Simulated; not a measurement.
# KF: thermal expansion from first principles

Carobbiite (KF, space group Fm3̄m, No. 225), with a = 5.421 Å. Computed with PBE phonons from the program in the quasi-harmonic approximation.

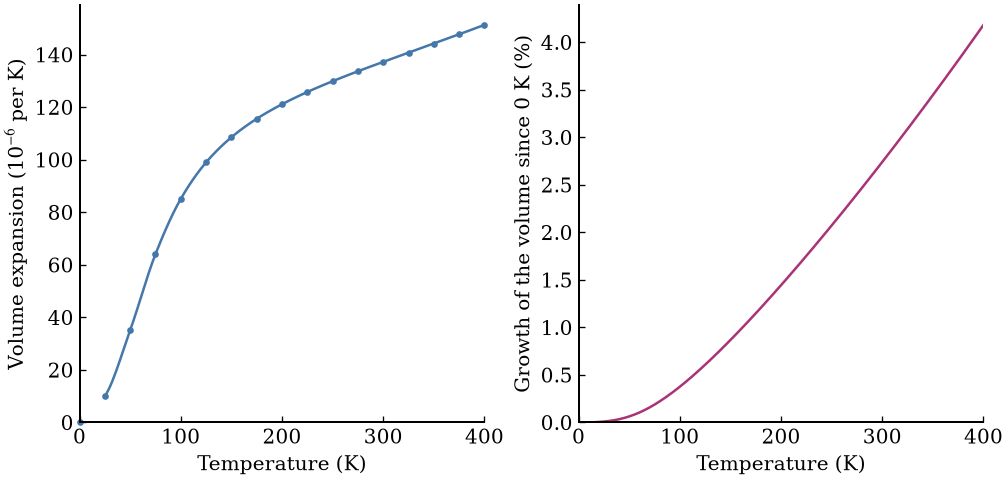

At 300 K the volume grows by 137.3 × 10⁻⁶ per kelvin, which is 45.8 × 10⁻⁶ for a length. From 0 to 400 K the volume grows by 4.18 % in all. The quasi-harmonic approximation behind this lets the phonons depend on the volume and on nothing else, which fails near melting.

Run time: 87 s on 2 threads of Arm Neoverse V2, shared host (DFPT phonons, PBE, KF, 2 atoms, k-mesh 8×8×8, cutoff 420 eV, q-mesh 4×4×4).
